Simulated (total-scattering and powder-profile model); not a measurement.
# When intensities mislead: texture in Cr₂B

Cr₂B, tetragonal, space group I4/mcm (No. 140), a = 5.185 Å and c = 4.316 Å. The lines were simulated for X-rays of 0.8266 Å, once for crystallites that point in all directions alike and once for a sample with a preferred orientation. Lines that stand closer than their width are drawn as one, and each pattern is scaled to its own strongest.

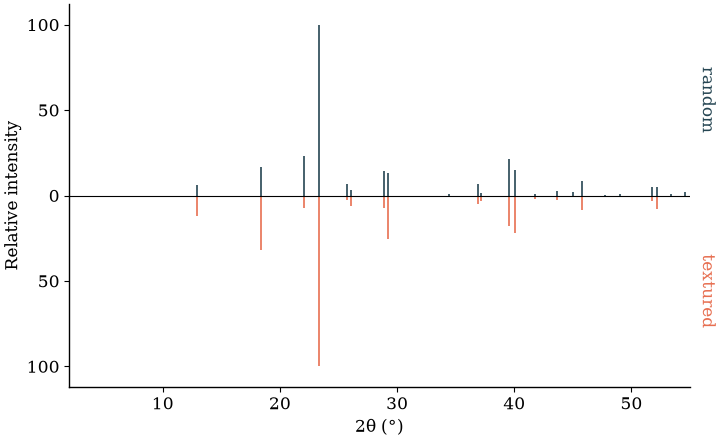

(002) at 22.1° changes most, from 23 % to 7 % of the strongest peak. The texture follows the March–Dollase function with parameter 1.5, over 1: crystallites lie mostly with (001) planes standing on the sample's surface, as needles do, and reflections of planes near to (001) lose.
